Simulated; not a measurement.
## Electron–phonon scattering in BaSi2 (P-3m1)

The plan: relax BaSi2 (P-3m1), check its phonons, and, if the lattice is stable, compute its Eliashberg function and ρ(T).

Method: DFT PBEsol, scalar-relativistic, plane waves, PAW; PAW set soft_1.

## (1) Starting point

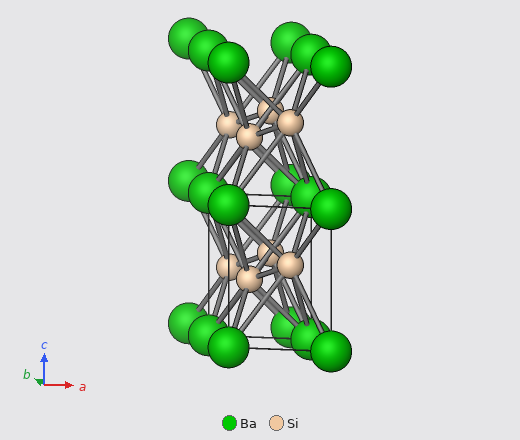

Start, viewed slightly off an axis; barium green, silicon light orange. 1×2×2 cells are drawn. Some periodic images of atoms are drawn too.

## (2) Relaxing cell and atoms

The structure is brought to rest under this functional.

Contents of input.yaml:

```yaml
crystal:
  lattice:
    - [4.047, 0.0, 0.0]
    - [-2.0235, 3.5048048091, 0.0]
    - [0.0, 0.0, 5.33]
  atoms:
    - { symbol: Ba, position: [0.0, 0.0, 0.0] }
    - { symbol: Si, position: [0.3333333333, 0.6666666667, 0.432] }
    - { symbol: Si, position: [0.6666666667, 0.3333333333, 0.568] }
kpoints:
  mp_grid: { grid: [9, 9, 6] }
hamiltonian:
  xc: pbesol
  pseudopotentials: { kind: paw, paw: { folder: soft_1 }, xc_functional: pbe }
scf:
  occupations: { method: gaussian, width: 0.1 }
output:
  forces: true
  stress: true
  eigenvalues: true
relax:
  adjacent_minimum: "off"
  f_tol: 0.005
  max_steps: 80
  cell: { stress_tol: 0.05 }
```

Run with:

```console
$ dft run input.yaml --threads 16 --pin off --max-ram 92160MiB --backend cuda --events-out ev --progress --plain --runs-dir out --max-vram 78GiB
```

Numbers of over 12 decimals in the logs are rounded to 6 here.

Output:

```text
Engine: dft, aarch64-unknown-linux-gnu
Pseudopotentials: kind: paw
Pseudopotential: Ba, paw, valence charge 10, recommended cutoff 420 eV (normal), soft_1/Ba.paw
Pseudopotential: Si, paw, valence charge 4, recommended cutoff 420 eV (normal), soft_1/Si.paw
Functional definition: PBEsol
  exchange = pbesol_x
  correlation = pbesol_c
[...]
Crystal: 3 atoms, lattice volume = 75.600 Å³
Basis set: ecut = 420 eV, 1457 PW (Γ), exchange–correlation on 60×60×72 points (8 copies of the dense FFT grid, shifted against one another)
Bands: 13, of which v1, the nominal top of the filled ones, is band 9 counted from 1 (8 counted from 0)
Symmetry: 12 space group operations
Space group: P-3m1 (ITA 164), of the structure as read, at distance tolerance 4.2e-5 Å
k-points: 62 of 486
Non-local potential: Ba, projectors of the file, l = 0: 3, l = 1: 2, l = 2: 2, l = 3: 2
Non-local potential: Si, projectors of the file, l = 0: 2, l = 1: 2, l = 2: 1
PAW form: soft (Blöchl's): semilocal exchange-correlation on the pseudo side does not see the compensation charge
PAW frozen core: Ba, regenerated for the run's functional, and the local potential with it (the file was generated under x = pbe(κ = 0.804, μ = 0.219515), c = pbe(β = 0.066725))
PAW frozen core: Si, regenerated for the run's functional, and the local potential with it (the file was generated under x = pbe(κ = 0.804, μ = 0.219515), c = pbe(β = 0.066725))
PAW one-centre angular grid: Ba, 194 points (default); XC on 64 Gauss nodes
PAW one-centre angular grid: Si, 110 points (default); XC on 64 Gauss nodes
Initial density: superposition of atomic densities (chi_scale 0.1, normalization cell, long waves kept (reshape's long-wave potential 0.00 eV rms))
Initial wavefunctions: pseudopotential atomic-orbital guess
[...]
Functional: x = pbesol(κ = 0.804, μ = 0.123457), c = pbesol(β = 0.046)
SCF iter   1: F=—  HF=-7107.545104 eV  |F-HF|=—  |Δ(HF+E_count)|=         —  Δρ=2.87e-2  dr2=1.71e0  ethr=3.10e-3  ⟨swp⟩=8.7  Hψ=6678  notcnv=0
preconditioner: auto → Kerker (q_TF=auto, 2.148 Å⁻¹)  [metal: Δε(μ)=0.098 eV  Ē_g=9.897 eV  σ=0.100 eV  W_gap=0.49  n_scr=20 (ndim 8)  ℏωp=17.1 eV  f_vac=0.000  D(μ)=0.45/eV (n_scr^D=0)]
SCF iter   2: F=—  HF=-7107.248074 eV  |F-HF|=—  |Δ(HF+E_count)|=   2.97e-1  Δρ=1.84e-2  dr2=7.27e-1  ethr=3.10e-3  ⟨swp⟩=2.4  Hψ=1537  notcnv=0
[...]
SCF iter   7: F=-7107.033187 eV  HF=-7107.033187 eV  |F-HF|=4.16e-9  |Δ(HF+E_count)|=   2.35e-7  Δρ=5.12e-6  dr2=3.77e-8  ethr=5.56e-10  ⟨swp⟩=6.6  Hψ=5578  notcnv=0
SCF 1 converged in 7 iterations: F = -7107.033187 eV  dr2 = 3.77e-8
  greatest PAW one-centre occupation: 0.956 electrons in one spin orbital (limit 2), on the Ba atom at site 0 (counted from 0), in its partial waves of l = 0
relax step   1: F+E_penalty+E_count = -7107.03318720 eV  Δ(F+E_penalty+E_count) = +0.000e0 eV  max|allowed force component| = 1.051e-1 eV/Å  Δτ_max = 0.0000 Å  P = -1.284 GPa  Ω = 75.600 Å³  (7 SCF iters, dr2 threshold 1.00e-7 eV, accepted)
[...]
Crystal: 3 atoms, lattice volume = 74.005 Å³
Basis set: ecut = 420 eV, 1421 PW (Γ), exchange–correlation on 60×60×72 points (8 copies of the dense FFT grid, shifted against one another)
[...]
iter 1 solved again at ethr=6.16e-6 eV; its pass at ethr=3.10e-3 eV (dr2=1.11e-3 eV) is discarded
SCF iter   1: F=—  HF=-7107.043093 eV  |F-HF|=—  |Δ(HF+E_count)|=         —  Δρ=6.98e-4  dr2=1.04e-3  ethr=6.16e-6  ⟨swp⟩=2.1  Hψ=6571  notcnv=0
preconditioner: auto → none  [metal: Δε(μ)=0.006 eV  Ē_g=9.881 eV  σ=0.100 eV  W_gap=0.03  n_scr=8 (ndim 8)  ℏωp=17.3 eV  f_vac=0.000  D(μ)=1.11/eV (n_scr^D=2)]
SCF iter   2: F=—  HF=-7107.042848 eV  |F-HF|=—  |Δ(HF+E_count)|=   2.45e-4  Δρ=3.67e-4  dr2=2.33e-4  ethr=5.78e-6  ⟨swp⟩=2.0  Hψ=1106  notcnv=0
[...]
SCF iter   4: F=-7107.042796 eV  HF=-7107.042796 eV  |F-HF|=1.70e-8  |Δ(HF+E_count)|=   2.48e-6  Δρ=2.29e-5  dr2=2.54e-7  ethr=1.67e-9  ⟨swp⟩=4.6  Hψ=6099  notcnv=0
SCF 2 converged in 4 iterations: F = -7107.042796 eV  dr2 = 2.54e-7
relax step   2: F+E_penalty+E_count = -7107.04279578 eV  Δ(F+E_penalty+E_count) = -9.609e-3 eV  max|allowed force component| = 1.265e-1 eV/Å  Δτ_max = 0.0038 Å  P = -0.236 GPa  Ω = 74.005 Å³  energy of the carried Pulay correction = +1.361e-4 eV  (4 SCF iters, dr2 threshold 3.00e-7 eV, accepted)
[...]
Crystal: 3 atoms, lattice volume = 73.513 Å³
[...]
iter 1 solved again at ethr=6.07e-6 eV; its pass at ethr=3.10e-3 eV (dr2=1.09e-3 eV) is discarded
[...]
SCF iter   5: F=-7107.047094 eV  HF=-7107.047094 eV  |F-HF|=7.00e-9  |Δ(HF+E_count)|=   1.08e-6  Δρ=8.11e-6  dr2=2.47e-8  ethr=1.67e-9  ⟨swp⟩=4.6  Hψ=5956  notcnv=0
SCF 3 converged in 5 iterations: F = -7107.047094 eV  dr2 = 2.47e-8
  greatest PAW one-centre occupation: 0.955 electrons in one spin orbital (limit 2), on the Ba atom at site 0 (counted from 0), in its partial waves of l = 0
relax step   3: F+E_penalty+E_count = -7107.04709437 eV  Δ(F+E_penalty+E_count) = -4.299e-3 eV  max|allowed force component| = 1.624e-2 eV/Å  Δτ_max = 0.0309 Å  P = -0.098 GPa  Ω = 73.513 Å³  energy of the carried Pulay correction = +1.787e-4 eV  (5 SCF iters, dr2 threshold 3.00e-7 eV, accepted)
[...]
relax step   4: F+E_penalty+E_count = -7107.04730888 eV  Δ(F+E_penalty+E_count) = -2.145e-4 eV  max|allowed force component| = 9.021e-4 eV/Å  Δτ_max = 0.0029 Å  P = +0.015 GPa  Ω = 73.396 Å³  energy of the carried Pulay correction = +1.888e-4 eV  (4 SCF iters, dr2 threshold 8.78e-8 eV, accepted)
[...]
iter 1 solved again at ethr=2.80e-8 eV; its pass at ethr=3.10e-3 eV (dr2=5.03e-6 eV) is discarded
SCF iter   1: F=—  HF=-7107.047127 eV  |F-HF|=—  |Δ(HF+E_count)|=         —  Δρ=1.47e-5  dr2=4.68e-8  ethr=2.80e-8  ⟨swp⟩=3.7  Hψ=8969  notcnv=0
[...]
SCF iter   2: F=—  HF=-7107.047121 eV  |F-HF|=—  |Δ(HF+E_count)|=   5.35e-6  Δρ=7.35e-6  dr2=1.09e-8  ethr=2.60e-10  ⟨swp⟩=2.0  Hψ=1120  notcnv=0
SCF iter   3: F=—  HF=-7107.047121 eV  |F-HF|=—  |Δ(HF+E_count)|=   1.92e-8  Δρ=1.12e-6  dr2=3.82e-9  ethr=6.03e-11  ⟨swp⟩=2.0  Hψ=1257  notcnv=0
SCF iter   4: F=—  HF=-7107.047121 eV  |F-HF|=—  |Δ(HF+E_count)|=   1.01e-9  Δρ=2.91e-7  dr2=3.60e-11  ethr=2.12e-11  ⟨swp⟩=2.0  Hψ=1050  notcnv=0
SCF iter   5: F=-7107.047121 eV  HF=-7107.047121 eV  |F-HF|=4.55e-12  |Δ(HF+E_count)|=  2.27e-11  Δρ=9.71e-8  dr2=2.50e-12  ethr=1.00e-12  ⟨swp⟩=6.5  Hψ=4970  notcnv=0
SCF 5 converged in 5 iterations: F = -7107.047121 eV  dr2 = 2.50e-12
relax step   5: F+E_penalty+E_count = -7107.04712128 eV  Δ(F+E_penalty+E_count) = +1.876e-4 eV  max|allowed force component| = 9.963e-4 eV/Å  Δτ_max = 0.0000 Å  P = +0.015 GPa  Ω = 73.396 Å³  stress off target by 2.30e-2 GPa  SCF on the basis re-selected at this cell (its energy is not comparable with the rows above)  (5 SCF iters)
basis re-selected at this cell: Δ(F+E_penalty+E_count) = +1.876e-4 eV, ΔP = +0.000 GPa vs the last step (what re-selecting the basis moved, of the pressure what is left beyond the Pulay correction that the steps carried, after the strain that the cell walked since its last selection, with what the two solves' SCF thresholds leave and, on support functions, any second-order correction that the steps lacked; it is no measure of the basis error at this ecutwfc). The dense FFT grid was sized anew with the basis: this SCF ran on 27×27×36 points, the steps before it on 30×30×36, so part of this shift can come from that change (see relax.cell in the input reference). [rest of the remark cut]
SCF converged after 5 iterations
Free energy (F): -7107.047121 eV
Harris-Foulkes:  -7107.047121 eV  (|F-HF|=4.55e-12)
Internal energy: -7107.040304 eV  (E = F + TS)
E sigma→0 (E₀):  -7107.043712 eV
Entropy (-TS):   -0.006818 eV (-2.273 meV/atom)
Fermi energy:    9.087629 eV
--- Per-component energies (eV) ---
  E_band       = -14.284652
  E_kinetic    = 241.395136
  E_local      = -298.916163  (includes V_loc(G=0)·N_el)
  E_nonlocal   = 140.157340
  E_hartree    = 86.969849
  E_xc         = -309.034743
  E_vxc        = -224.772107  (∫ρ·V_xc dr)
  E_paw        = -6105.741551  (= ΣΔE_a)
  E_vpaw       = -46.088624  (= ΣTr[D̂ρ^β])
  E_aug_tail   = 0.000073  (compensation charges beyond the density's cutoff)
  E_ewald      = -862.084804
  E_core_change = 0.214559  (= ΣΔE_core)
  E_smearing   = -0.006818  (= −TS)
  E_closure    = 0.000000  (closes the sum)
  Σ components = -7107.047121   (vs F -7107.047121, Δ=0.00e0)
--- Forces (eV/Å), atoms counted from 1 ---
  atom   1  Ba     0.00000000     0.00000000     0.00000000
  atom   2  Si    -0.00000000     0.00000000     0.00099630
  atom   3  Si     0.00000000    -0.00000000    -0.00099630
  max |Σ_I F_I| component: 2.08e-17 eV/Å
--- Stress (GPa, compression-positive) ---
        0.022979       0.000000       0.000000
        0.000000       0.022979      -0.000000
        0.000000      -0.000000      -0.000643
  P = ⅓ Tr σ = 0.0151 GPa (0.151 kbar)
--- Band table (eV; the first three rows and the last of 62) ---
  k-point 0: bands = [... 5 lower, 6.3033, 7.1721, 7.1721, 7.9783, 9.3129, 11.0107, 11.0107, 12.5985]
  k-point 1: bands = [... 5 lower, 5.6895, 7.2215, 7.2215, 8.5467, 9.3862, 10.6077, 10.6077, 12.1982]
  k-point 2: bands = [... 5 lower, 4.8040, 7.3304, 7.3304, 9.2884, 9.7576, 10.0806, 10.0806, 11.5967]
  k-point 61: bands = [... 5 lower, 0.8284, 4.9903, 7.7381, 7.7381, 11.0538, 12.4107, 12.4107, 13.2417]
--- Relaxed structure (4 steps of the walk, 4 accepted, 1 SCFs on fresh bases) ---
  F+E_penalty+E_count = -7107.04712128 eV   max|allowed force component| = 9.963e-4 eV/Å   (the final SCF, on the basis selected at the relaxed cell)
  cell:  # Å, volume = 73.3962 Å³
    - [4.032009, 0, -1.3295905376595492e-17]
    - [-2.016005, 3.491823, 6.647952688297745e-18]
    - [-1.7511039203709394e-17, 0, 5.213149]
  atoms:
    - { symbol: Ba, position: [0, 0, 0.0] }
    - { symbol: Si, position: [0.333333, 0.666667, 0.439065] }
    - { symbol: Si, position: [0.666667, 0.333333, 0.560935] }
```

It took 7.8 s on 1 × NVIDIA GB200 with 16 threads of Arm Neoverse V2, shared host; peak memory 1.1 GiB.

Step by step:

```tsv
step	energy less that of the first step (eV)	largest force component (eV/Å)	pressure (GPa)	volume (Å³)
1	0.0000	0.1051	-1.28	75.60
2	-0.0096	0.1265	-0.24	74.01
3	-0.0139	0.0162	-0.10	73.51
4	-0.0141	0.0009	0.02	73.40
5*	-0.0139	0.0010	0.02	73.40
```

Relaxation steps marked * repeat the geometry before them on a plane-wave basis chosen anew for their cell, so energy and pressure can jump there.

Forces are held to the 12 operations that the run works with; a distortion that breaks them can't arise in this run.

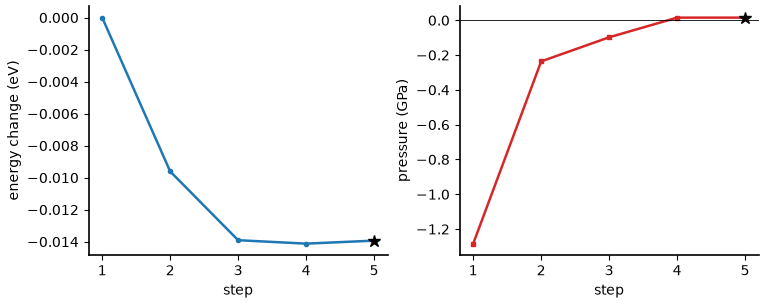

Energy and pressure along the relaxation. Stars mark steps on a basis chosen anew.

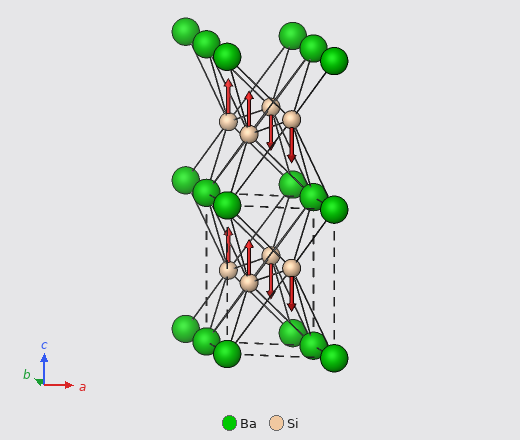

Displacements in the relaxation, exaggerated, measured against the changing cell; the longest in the cell stands for 0.04 Å. 1×2×2 cells are drawn. Some periodic images of atoms are drawn too.

```tsv
conventional cell, symmetrised	before	after	change
a (Å)	4.047	4.032	-0.4 %
b (Å)	4.047	4.032	-0.4 %
c (Å)	5.330	5.213	-2.2 %
volume (Å³/atom)	25.20	24.47	-2.9 %
```

The atoms that moved most (Å, as changes of fractional coordinates times the final cell):

```tsv
atom	dx	dy	dz	length
Si3	0.000	0.000	-0.037	0.037
Si2	0.000	0.000	0.037	0.037
```

Final coordinates:

```cif
data_structure
_symmetry_space_group_name_H-M 'P 1'
_symmetry_Int_Tables_number 1
_cell_length_a 4.0320
_cell_length_b 4.0320
_cell_length_c 5.2131
_cell_angle_alpha 90.000
_cell_angle_beta 90.000
_cell_angle_gamma 120.000
_cell_volume 73.40
loop_
_atom_site_label
_atom_site_type_symbol
_atom_site_fract_x
_atom_site_fract_y
_atom_site_fract_z
_atom_site_occupancy
Ba1 Ba 0.00000 0.00000 0.00000 1
Si2 Si 0.33333 0.66667 0.43907 1
Si3 Si 0.66667 0.33333 0.56093 1
```

Numbers from this step:

```yaml
pressure: 0.01510 GPa
volume_per_atom: 24.47 Å³/atom
metallic_on_mesh: yes
gap_on_the_k_mesh: 0 eV
```

The largest force is now 1.0e-3 eV/Å and the largest stress component 0.023 GPa.

## (3) Tight relaxation

Residual forces and stress shift phonon frequencies, so the cell is relaxed again, with tight thresholds and the mesh and smearing of this input.

input.yaml, the sections that differ from step 2:

```yaml
crystal:
  lattice:
    - [4.0320093928, 0.0, 0.0]
    - [-2.0160046964, 3.4918225625, 0.0]
    - [0.0, 0.0, 5.2131487839]
  atoms:
    - { symbol: Ba, position: [0.0, 0.0, 0.0] }
    - { symbol: Si, position: [0.3333333333, 0.6666666667, 0.4390651182] }
    - { symbol: Si, position: [0.6666666667, 0.3333333333, 0.5609348818] }
scf:
  occupations: { method: methfessel_paxton, width: 0.2 }
relax:
  adjacent_minimum: "off"
  f_tol: 0.001
  max_steps: 60
  cell: { stress_tol: 0.01 }
# kpoints, hamiltonian, output: as in step 2
```

Output:

```text
[the first part of the log is left out]
  E_paw        = -6105.742314  (= ΣΔE_a)
  E_vpaw       = -46.089514  (= ΣTr[D̂ρ^β])
  E_aug_tail   = 0.000073  (compensation charges beyond the density's cutoff)
  E_ewald      = -862.030743
  E_core_change = 0.214559  (= ΣΔE_core)
  E_smearing   = -0.002502  (= −TS)
  E_closure    = 0.000000  (closes the sum)
  Σ components = -7107.044784   (vs F -7107.044784, Δ=0.00e0)
--- Forces (eV/Å), atoms counted from 1 ---
  atom   1  Ba    -0.00000000     0.00000000     0.00000000
[...]
0.000000      -0.000000       0.000548
  P = ⅓ Tr σ = -0.0019 GPa (-0.019 kbar)
--- Band table (eV; the first three rows and the last of 62) ---
[...]
--- Relaxed structure (2 steps of the walk, 2 accepted, 1 SCFs on fresh bases) ---
[...]
cell:  # Å, volume = 73.4096 Å³
    - [4.031922, 0.0, 1.0502203677502378e-19]
    - [-2.015961, 3.491747, 0]
    - [1.3578725889655214e-19, 0, 5.214321]
  atoms:
    - { symbol: Ba, position: [0, 0, 0] }
    - { symbol: Si, position: [0.333333, 0.666667, 0.439077] }
    - { symbol: Si, position: [0.666667, 0.333333, 0.560923] }
```

Elapsed: 2.1 s, on 1 × NVIDIA GB200 with 16 threads; peak memory 1.1 GiB; 5 s of CPU time.

Little changed from the start: no atom moved by 0.005 Å and no cell edge by 0.1 %.

This step gave:

| Quantity | Value |
| --- | --- |
| pressure | -0.001940 GPa |

The largest force is now 4.5e-4 eV/Å and the largest stress component 0.0032 GPa, small enough for phonons.

[end of part 1 of 3]

[Logs are printed without paths, hosts, clocks, repeated set-up lines and the standing remarks that a program may print on its own settings, such as how far it seeks lower states.]

[Hosts, paths, dates, database ids (printed as entryN), source tags and the programs' standing remarks are cut or masked in the printed files.]
